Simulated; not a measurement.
# H_i in GaP by r²SCAN and HSE06

An H interstitial, placed behind a P atom, on its antibonding side (H_i) in GaP (F4̄3m), in a supercell of 54 atoms, run with r²SCAN and with HSE06, both on r²SCAN geometries. Chemical potentials are those of the pure elements in each functional. Each panel has its own valence edge at zero. The table lists the levels that lie inside the gap in both.

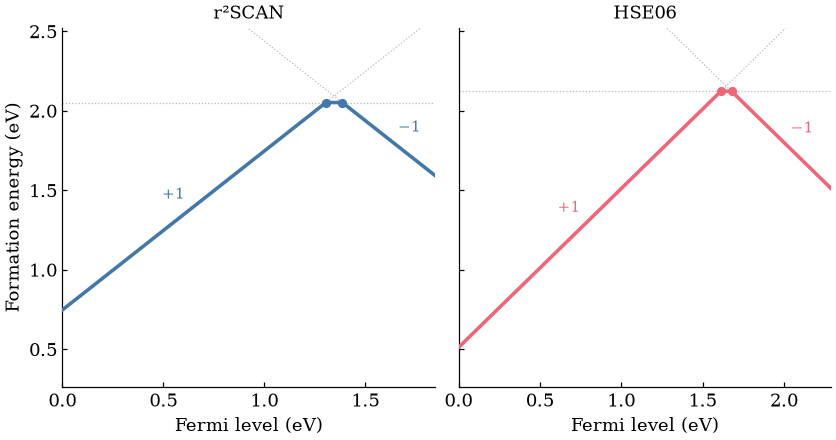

```
level above the valence edge (eV)  r²SCAN  HSE06
                          ε(+1/0)    1.30   1.61
                          ε(0/−1)    1.39   1.68
                              gap    1.85   2.29
```

The gap opens from 1.85 eV in r²SCAN to 2.29 eV in HSE06. Through the gap the lowest state goes +1 → 0 → −1 in both. Of the levels inside both gaps, counted from each one's valence edge, ε(+1/0) moves the most, up by 0.31 eV. Under these conditions the neutral defect costs 2.05 eV in r²SCAN and 2.12 eV in HSE06. Charge states from +1 to −1 were run. Only this site was run; in some charge states another one may be lower. Dotted lines continue the other charge states.

Values given without a source come from calculations.

Measured cost of this study's runs, whether or not they are used above, on shared hosts:

| run | level | formula | atoms | charge | k-mesh | cutoff | hardware | runs | wall time |
| --- | --- | --- | --- | --- | --- | --- | --- | --- | --- |
| cell relaxation | r2SCAN | GaP | 2 | 0 | 9×9×9 | 500 eV | 1 × NVIDIA GB200 (shared by up to 2 runs) with 32 threads of Arm Neoverse V2 | 1 | 1.4 s |
| SCF | r2SCAN | GaP | 2 to 54 | 0 | 1×1×1 to 9×9×9 | 500 eV | 1 × NVIDIA GB200 (shared by up to 2 runs) with 32 threads of Arm Neoverse V2 | 3 | 1.1 to 1.4 s each |
| relaxation of atoms | r2SCAN | Ga27P27H; GaP | 2 to 55 | -1 to +1 | 2×2×2 to 6×6×6 | 500 eV | 1 × NVIDIA GB200 (shared by up to 2 runs) with 32 threads of Arm Neoverse V2 | 3 | 2.6 to 16 s each |
| relaxation of atoms | r2SCAN, spin-polarised | Ga27P27H | 55 | 0 | 2×2×2 | 500 eV | 1 × NVIDIA GB200 (shared by up to 2 runs) with 32 threads of Arm Neoverse V2 | 1 | 16 s |
| SCF, from a saved state | r2SCAN | Ga27P27H | 55 | -1 to +1 | 2×2×2 | 500 eV | 1 × NVIDIA GB200 (shared by up to 2 runs) with 32 threads of Arm Neoverse V2 | 2 | 3 to 3.2 s each |
| SCF and fields at the nuclei, from a saved state | r2SCAN, spin-polarised | Ga27P27H | 55 | 0 | 2×2×2 | 500 eV | 1 × NVIDIA GB200 (shared by up to 2 runs) with 32 threads of Arm Neoverse V2 | 1 | 7.8 s |
| SCF and bands | r2SCAN | GaP | 2 | 0 | 6×6×6 | 500 eV | 1 × NVIDIA GB200 (shared by up to 2 runs) with 32 threads of Arm Neoverse V2 | 1 | 2.5 s |
| place-levels (post-processing) | r2SCAN | Ga27P27H | 55 | 0 | – | – | 32 threads of Arm Neoverse V2 | 1 | 0.16 s |
| SCF | HSE06 | Ga27P27H; GaP | 2 to 55 | -1 to +1 | 2×2×2 to 6×6×6 | 420 eV | 1 × NVIDIA GB200 (shared by up to 2 runs) with 32 threads of Arm Neoverse V2 | 4 | 3.7 to 24 s each |
| SCF and fields at the nuclei | HSE06, spin-polarised | Ga27P27H | 55 | 0 | 2×2×2 | 420 eV | 1 × NVIDIA GB200 (shared by up to 2 runs) with 32 threads of Arm Neoverse V2 | 1 | 60 s |
| place-levels (post-processing) | HSE06 | Ga27P27H | 55 | 0 | – | – | 32 threads of Arm Neoverse V2 | 1 | 0.19 s |

Each time is that of one step. Some steps read the files of earlier runs, which need not all be listed here.
